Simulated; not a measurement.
# Which axis? Three views of Ca₅Sn₃

Ca₅Sn₃ (space group I4/mcm, No. 140), a = 8.135 Å and c = 15.481 Å. Cell and atoms were relaxed with r²SCAN.

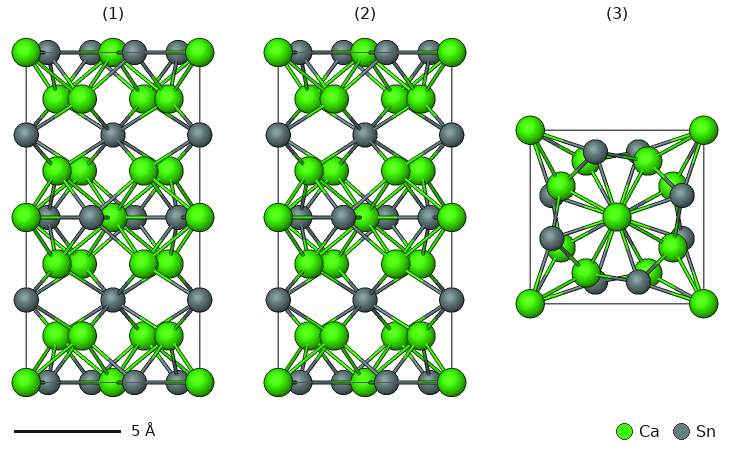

## Read from the plot

1. Which panel looks down c?

## Answers

1. Panel (3). Down c the outline of a tetragonal cell is a square, 8.14 Å on a side. The other two show rectangles of 8.14 by 15.48 Å.

Atoms that lie behind one another merge in such a view: the 53 balls drawn show at 43 places down a, 43 places down b and 21 places down c.

Whether Ca₅Sn₃ takes this structure at room conditions isn't tested here.

Cost of the run (cell relaxation, r2SCAN, Ca5Sn3, 16 atoms, k-mesh 7×7×7, cutoff 500 eV): 4.9 min of wall time on 4 threads of Arm Neoverse V2, shared host.
